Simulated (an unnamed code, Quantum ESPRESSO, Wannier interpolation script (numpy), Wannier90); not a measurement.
# PdPt: spin Hall conductivity from Wannier functions, part 2 of 3

Wanted: a Wannier model of PdPt with spin–orbit coupling and its spin Hall conductivity.

Quantum ESPRESSO and Wannier90; PBE, plane waves, spinors with spin–orbit coupling; Wannier interpolation.

So far. Step 2 (Self-consistent run): The run, held to time reversal, converged; its Fermi energy lies at 21.37 eV on this program's zero. Step 6 (A changed input): Every frozen state needs a function of its own, and at some k-point this window holds more states than there are functions. The top of the frozen window has to come down.

In doubt: a PseudoDojo file used here is known to give poor structures and forces, which bears on pressures, cells, forces and phonons.

**7. Subspace and localisation**

Level of this step: PBE plane-wave DFT on spinors with spin-orbit coupling, PseudoDojo norm-conserving fully relativistic potentials; Wannier functions (Wannier90).

Wannier90 first disentangles the subspace, then fixes the gauge.

The input, w.win:

```
num_wann = 36
num_bands = 74
exclude_bands = 1-16
dis_win_max = 64.24
dis_froz_max = 24.37
dis_num_iter = 200
dis_conv_tol = 1e-7
dis_mix_ratio = 0.8
num_iter = 200
conv_tol = 1e-6
conv_window = 4
num_print_cycles = 50
guiding_centres = true
spinors = true
spn_formatted = true
write_u_matrices = true
begin projections
f=0.000000,0.000000,0.000000:s;p;d
f=0.500000,0.500000,0.500000:s;p;d
end projections
begin unit_cell_cart
ang
 1.38340130 0.79870711 4.56036687
 -1.38340130 0.79870711 4.56036687
 0.00000000 -1.59741422 4.56036687
end unit_cell_cart
begin atoms_frac
Pd 0.00000000 0.00000000 0.00000000
Pt 0.50000000 0.50000000 0.50000000
end atoms_frac
mp_grid = 6 6 6
begin kpoints
 0.0000000000 0.0000000000 0.0000000000
 0.0000000000 0.0000000000 0.1666666667
 0.0000000000 0.0000000000 0.3333333333
 ... (the rest of the uniform mesh)
end kpoints
```

Launch:

```bash
OMP_NUM_THREADS=1 mpirun -n 4 wannier90.x w > wannier90.out
```

Output:

```text
[excerpt: banners, tables of k-points and intermediate centres left out]
                                    SYSTEM
                                    ------
                              Lattice Vectors (Ang)
                    a_1     1.383401   0.798707   4.560367
                    a_2    -1.383401   0.798707   4.560367
                    a_3     0.000000  -1.597414   4.560367
                   Unit Cell Volume:      30.23338  (Ang^3)
                        Reciprocal-Space Vectors (Ang^-1)
                    b_1     2.270919   1.311116   0.459260
                    b_2    -2.270919   1.311116   0.459260
                    b_3     0.000000  -2.622232   0.459260
 *----------------------------------------------------------------------------*
 |   Site       Fractional Coordinate          Cartesian Coordinate (Ang)     |
 +----------------------------------------------------------------------------+
 | pd   1   0.00000   0.00000   0.00000   |    0.00000   0.00000   0.00000    |
 | pt   1   0.50000   0.50000   0.50000   |    0.00000   0.00000   6.84055    |
 *----------------------------------------------------------------------------*
                                ------------
                                K-POINT GRID
                                ------------
             Grid size =  6 x  6 x  6      Total points =  216
 *---------------------------------- MAIN ------------------------------------*
 |  Number of Wannier Functions               :                36             |
 |  Number of Objective Wannier Functions     :                36             |
 |  Number of input Bloch states              :                74             |
[... cut ...]
  WF centre and spread    4  (  0.355200,  0.085599, -0.595269 )     1.13422984
  WF centre and spread    5  (  0.641488,  0.243561,  0.240579 )     1.09838292
  WF centre and spread    6  ( -0.594454,  0.233021,  0.324696 )     1.09136124
  WF centre and spread    7  ( -0.091094, -0.689023,  0.214703 )     1.13140983
  WF centre and spread    8  ( -0.001217, -0.705508,  0.155148 )     1.17385473
  WF centre and spread    9  ( -0.010372, -0.001208,  0.275595 )     0.89024947
  WF centre and spread   10  (  0.034299,  0.021070,  0.133565 )     0.78756771
  WF centre and spread   11  (  0.172140, -0.011758, -0.204507 )     0.85472125
  WF centre and spread   12  ( -0.349206, -0.027349, -0.346261 )     1.00367275
  WF centre and spread   13  ( -0.009255, -0.084605, -0.145847 )     0.78320182
  WF centre and spread   14  (  0.004731, -0.052973, -0.089044 )     0.73210816
  WF centre and spread   15  ( -0.033695,  0.260393, -0.011946 )     0.88736392
  WF centre and spread   16  (  0.015356,  0.294311, -0.016152 )     0.90965656
  WF centre and spread   17  (  0.086347, -0.148197,  0.001356 )     0.79300151
  WF centre and spread   18  (  0.001017, -0.089371,  0.006197 )     0.71246030
  WF centre and spread   19  ( -0.532961,  0.385336,  7.176230 )     1.08727356
  WF centre and spread   20  (  0.570337, -0.310748,  6.500045 )     1.07564442
  WF centre and spread   21  ( -0.257234,  0.130754,  6.169277 )     1.13748276
  WF centre and spread   22  (  0.290184, -0.099047,  7.496826 )     1.12726471
  WF centre and spread   23  (  0.645408,  0.242228,  7.091590 )     1.06703028
  WF centre and spread   24  ( -0.639282, -0.220939,  6.572989 )     1.05424526
  WF centre and spread   25  ( -0.129560, -0.673969,  7.107040 )     1.08490991
  WF centre and spread   26  (  0.093954,  0.683420,  6.582831 )     1.09192250
  WF centre and spread   27  ( -0.004066,  0.001839,  7.158256 )     0.98439885
  WF centre and spread   28  (  0.010390,  0.002425,  6.534569 )     0.97442165
  WF centre and spread   29  (  0.243037, -0.011256,  6.564372 )     0.97678232
  WF centre and spread   30  ( -0.277053,  0.017860,  7.147867 )     0.99800169
  WF centre and spread   31  ( -0.019861, -0.128374,  6.620971 )     0.95057195
  WF centre and spread   32  (  0.015765,  0.118498,  7.039568 )     0.92884992
  WF centre and spread   33  ( -0.086422,  0.231337,  6.830367 )     0.98194498
  WF centre and spread   34  (  0.023803, -0.356142,  6.856093 )     1.01087579
  WF centre and spread   35  (  0.143912, -0.179156,  6.850030 )     0.92472829
  WF centre and spread   36  ( -0.090046,  0.164556,  6.830891 )     0.89773845
  Sum of centres and spreads ( -0.002694, -0.007561,123.135579 )    35.74706275
         Spreads (Ang^2)       Omega I      =    27.571721442
        ================       Omega D      =     0.020997147
                               Omega OD     =     8.154343820
    Final Spread (Ang^2)       Omega Total  =    35.747062410
 Writing checkpoint file w.chk... done
 *---------------------------------------------------------------------------*
 |                               PLOTTING                                    |
 *---------------------------------------------------------------------------*
 *===========================================================================*
 *===========================================================================*
 All done: wannier90 exiting
```

Hardware: 4 MPI ranks of AMD EPYC 7B13 (Zen 3), shared host.

This step gave:

| Property | Result |
| --- | --- |
| gauge-invariant spread | 27.57 Å² |
| diagonal spread | 0.02100 Å² |
| off-diagonal spread | 8.154 Å² |
| total spread | 35.75 Å² |

**8. Check of the interpolation**

Before any sum the model is held against the path.

The input, w.win:

```
(the same file with)
geninterp = true
```

Launch:

```bash
OMP_NUM_THREADS=1 postw90.x w > geninterp.out
```

Output:

```text
[excerpt: banners, tables of k-points and intermediate centres left out]
                                    SYSTEM
                                    ------
                              Lattice Vectors (Ang)
                    a_1     1.383401   0.798707   4.560367
                    a_2    -1.383401   0.798707   4.560367
                    a_3     0.000000  -1.597414   4.560367
                   Unit Cell Volume:      30.23338  (Ang^3)
                        Reciprocal-Space Vectors (Ang^-1)
                    b_1     2.270919   1.311116   0.459260
                    b_2    -2.270919   1.311116   0.459260
                    b_3     0.000000  -2.622232   0.459260
 *----------------------------------------------------------------------------*
 |   Site       Fractional Coordinate          Cartesian Coordinate (Ang)     |
 +----------------------------------------------------------------------------+
 | pd   1   0.00000   0.00000   0.00000   |    0.00000   0.00000   0.00000    |
 | pt   1   0.50000   0.50000   0.50000   |    0.00000   0.00000   6.84055    |
 *----------------------------------------------------------------------------*
 *-------------------------------- POSTW90 -----------------------------------*
 |  Number of Wannier Functions               :                36             |
 |  Number of electrons per state             :                 1             |
 |  Scissor shift applied to conduction bands :             0.000             |
 |  Number of valence bands                   :       not defined             |
 |  Fermi energy (eV)                         :             0.000             |
 |  Output verbosity (1=low, 5=high)          :                 1             |
 |  Timing Level (1=low, 5=high)              :                 1             |
[... cut ...]
 *----------------------------------------------------------------------------*
 *----------------------------------------------------------------------------*
 *------------------------Generic Band Interpolation--------------------------*
 |  Compute Properties at given k-points      :                 T             |
 |  Calculate band gradients                  :                 F             |
 |  Write data into a single file             :                 T             |
 *----------------------------------------------------------------------------*
 *---------------------------------- K-MESH ----------------------------------*
 +----------------------------------------------------------------------------+
 |                    Distance to Nearest-Neighbour Shells                    |
 |                    ------------------------------------                    |
 |          Shell             Distance (Ang^-1)          Multiplicity         |
 |          -----             -----------------          ------------         |
 +----------------------------------------------------------------------------+
 | The b-vectors are chosen automatically                                     |
 | The following shells are used:                       1,  2                 |
 +----------------------------------------------------------------------------+
 |                        Shell   # Nearest-Neighbours                        |
 |                        -----   --------------------                        |
 |                          1               2                                 |
 |                          2               6                                 |
 +----------------------------------------------------------------------------+
 | Completeness relation is fully satisfied [Eq. (B1), PRB 56, 12847 (1997)]  |
 +----------------------------------------------------------------------------+
 |                  b_k Vectors (Ang^-1) and Weights (Ang^2)                  |
 |                  ----------------------------------------                  |
 |            No.         b_k(x)      b_k(y)      b_k(z)        w_b           |
 |            ---        --------------------------------     --------        |
 +----------------------------------------------------------------------------+
 |                           b_k Directions (Ang^-1)                          |
 |                           -----------------------                          |
 |            No.           x           y           z                         |
 |            ---        --------------------------------                     |
 +----------------------------------------------------------------------------+
 Reading restart information from file w.chk :
 written on   at 00:31:39 ... done
 *---------------------------------------------------------------------------*
 |                      Generic Band Interpolation routines                  |
 *---------------------------------------------------------------------------*
 |                                All done.                                  |
 *---------------------------------------------------------------------------*
 *===========================================================================*
 *===========================================================================*
 All done: postw90 exiting
```

Wannier model against the run's bands. The electronic bands at the labelled points (eV, zero at the Fermi level; # counts the bands kept):

```tsv
point	#17	#18	#19	#20	#21	#22	#23	#24
Γ	-1.33	-1.33	-0.23	-0.23	0.10	0.10	0.22	0.22
T	-1.36	-1.36	-1.35	-1.35	-1.14	-1.14	-0.78	-0.78
H2	-0.37	-0.37	-0.07	-0.07	5.35	5.35	6.28	6.28
H0	-0.37	-0.37	-0.07	-0.06	5.35	5.35	6.28	6.28
L	-0.04	-0.04	0.34	0.34	2.85	2.85	3.78	3.78
Γ	-1.33	-1.33	-0.23	-0.23	0.10	0.10	0.22	0.22
```

The same for DFT:

```tsv
point	#17	#18	#19	#20	#21	#22	#23	#24
Γ	-1.33	-1.33	-0.23	-0.23	0.10	0.10	0.22	0.22
T	-1.36	-1.36	-1.35	-1.35	-1.14	-1.14	-0.78	-0.78
H2	-0.37	-0.37	-0.07	-0.07	5.26	5.26	5.88	5.88
H0	-0.37	-0.37	-0.07	-0.07	5.26	5.26	5.88	5.88
L	-0.04	-0.04	0.34	0.34	2.85	2.85	3.65	3.65
Γ	-1.33	-1.33	-0.23	-0.23	0.10	0.10	0.22	0.22
```

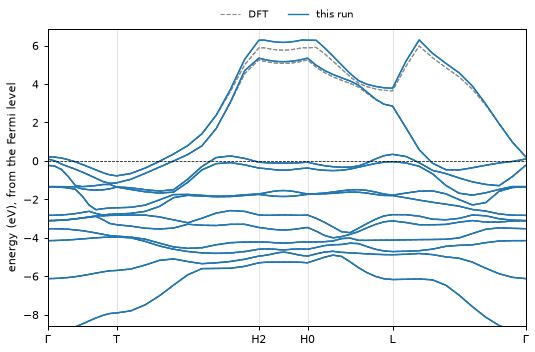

Electronic bands along the path; dashed: DFT.

This step gave:

```yaml
miss_along_the_path_near_the_fermi_energy_r_m_s: 0.0036 eV
miss_along_the_path_near_the_fermi_energy_largest: 0.0218 eV
```

**9. Sums over the zone**

Now the model is summed over the zone. Several meshes show the convergence; the finer ones use the symmetry of the state to skip equivalent points.

A script takes Wannier90's subspace and gauge as they are, with no iterations of its own, and reads the exact spin matrices. Pairs of states closer than 0.02 eV are damped in the spin and orbital sums (the key broadening serves the optics alone). Meshes are rounded to multiples of the Wannier mesh, and the results are averaged over the point group, which imposes its zeros and equalities. 

The input, berry.in:

```
seed = w
model = wannier90
reduce_mesh = true
fermi_energy = 21.37107
temperature = 300
threads = 4
electrons = 20
meshes = 18 18 18  42 42 42  66 66 66
outer_window = 12.25 64.24
frozen_window = 12.25 24.37
broadening = 0.2
```

Launch:

```bash
python berry.py berry.in
```

Output:

```text
Wannier interpolation of Berry-phase quantities

 bands 74, functions 36, k-points 216 (6 6 6), neighbours 8
 states in the outer window: 66 to 72; frozen: 20 to 24
 subspace: Omega_I = 27.5717 A^2 [...]; least singular value of the projections 1.36e-01; [...]; share on the trial orbitals 0.9943
 total spread 35.7471 A^2
   n      centre (A)                     spread (A^2)
   1   -0.5629    0.3266    0.3097     1.1139
   2    0.5314    0.2356    0.4298     1.1240
   3   -0.1928    0.1036   -0.6766     1.1718
   4    0.3552    0.0856   -0.5953     1.1342
   5    0.6415    0.2436    0.2406     1.0984
   6   -0.5945    0.2330    0.3247     1.0914
[...]
sums are averaged over 24 operations of the point group (12 with time reversal)
 Fermi level of the model for 20 electrons at 300 K: 21.3731 eV (+2 meV from the typed one)
 model ready after 16 s

 anomalous Hall conductivity at the Fermi level (S/cm)
   mesh            T = 0: yz          zx          xy    |  T: yz          zx          xy       seconds   points summed
   18   18   18          0.0         0.0         0.0  |         0.0         0.0         0.0       5.0      5832
   42   42   42          0.0         0.0         0.0  |         0.0         0.0         0.0       6.8      9504
   66   66   66          0.0         0.0         0.0  |         0.0         0.0         0.0      20.8     31536
 mesh 18 18 18: spin Hall z:xy x:yz y:zx    2102.8    1876.7    1689.3; orbital    -390.1    -480.3   -1049.1; Nernst   0.000   0.000   0.000
 mesh 42 42 42: spin Hall z:xy x:yz y:zx    2202.7    1900.2    1765.1; orbital    -765.2    -457.4   -1082.8; Nernst   0.000   0.000   0.000
 mesh 66 66 66: spin Hall z:xy x:yz y:zx    2204.0    1930.0    1753.8; orbital    -516.1    -412.3   -1002.2; Nernst   0.000   0.000   0.000
 largest part removed by the averaging on the shifted mesh 18 18 18 (noise of model and mesh): ahc 4, shc 70, ohc 177

 at the Fermi level, T = 300 K: states below 19.995, density of states 3.433 /eV a cell
[...]
plasma energies xx yy zz (eV):    6.782    6.782    5.826
[...]
spin Hall conductivity ((hbar/e) S/cm); rows current, columns field
   x       -95.2        0.0        0.0
             0.0       95.2     1930.0
             0.0    -1753.8        0.0
   y         0.0       95.2    -1930.0
            95.2        0.0        0.0
          1753.8        0.0        0.0
   z         0.0     2204.0        0.0
         -2204.0        0.0        0.0
             0.0        0.0        0.0
 orbital (atom-centred) Hall conductivity ((hbar/e) S/cm); rows current, columns field
   x       -49.5        0.0        0.0
             0.0       49.5     -412.3
             0.0     1002.2        0.0
   y         0.0       49.5      412.3
            49.5        0.0        0.0
         -1002.2        0.0        0.0
   z         0.0     -516.1        0.0
           516.1        0.0        0.0
             0.0        0.0        0.0
[...]
done after 49 s
```

Wall time 49 s (4 threads); peak memory 0.74 GiB; 2.7 min of CPU time.

The model follows the run's bands within 1.5 eV of the Fermi energy to 3.6 meV r.m.s. and 22 meV at worst, inside the 50 and 400 meV that were set as limits.

On the meshes from coarse to fine the spin Hall component z:xy at 300 K reads 2103, 2203 and 2204 (hbar/e) S/cm. The last step changes it by under 1 %, so at the Fermi energy the sum has settled for this model.

T = 300 K, mesh [66, 66, 66]. The spin Hall conductivity by shift of the Fermi energy, zero at the neutral filling; values in (hbar/e) S/cm:

```tsv
shift of the Fermi energy (eV)	z:xy	x:yz	y:zx
-1.4	-385	-233	-264
-1.2	55.4	82.6	59.5
-1.0	269	207	224
-0.8	510	393	436
-0.6	806	637	669
-0.4	1418	1107	1049
-0.2	2205	1801	1726
0.0	2204	1930	1754
0.2	1838	1516	1395
0.4	1388	1042	944
0.6	1065	757	603
0.8	806	611	524
1.0	617	498	480
1.2	494	433	426
1.4	410	387	379
```

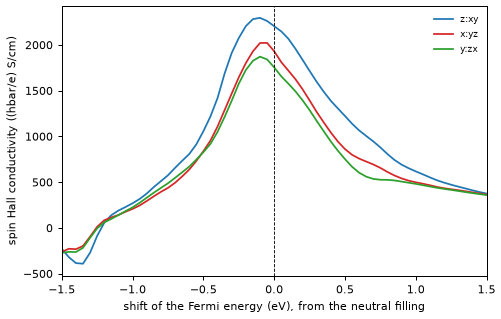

Spin Hall conductivity against shift of the Fermi energy.

Lorentzian half width 0.2 eV; sound only where both levels lie in the frozen window. Interband conductivity against photon energy:

```tsv
photon energy (eV)	Re xx = Re yy (S/cm)	Re zz (S/cm)
0.000	4581	5439
0.500	8136	10172
1.000	7633	8132
1.500	5791	6557
2.000	5048	5580
2.500	4672	4977
3.000	4194	4113
3.500	3727	3456
4.000	3405	3060
4.500	3125	2838
5.000	2936	2734
5.500	2812	2542
6.000	2909	2587
```

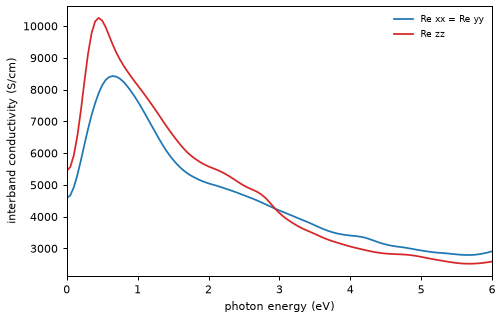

Interband conductivity, plotted against photon energy.

[end of part 2 of 3]

[Logs and program files are shortened in this print: banners, set-up blocks, solver, clock and traceback lines can be left out without a mark of their own.]

[Logs are printed without paths, hosts, clocks, repeated set-up lines and the standing remarks that a program may print on its own settings, such as how far it seeks lower states.]

[Hosts, paths, dates, database ids (printed as entryN), source tags and the programs' standing remarks are cut or masked in the printed files.]

[Where a cell is said to come from a database of computed structures, the database is the Materials Project.]

[Lattice constants of own cells that a recipe calls measured were typed without a cited source.]

[This study's Quantum ESPRESSO runs used version 7.5.]
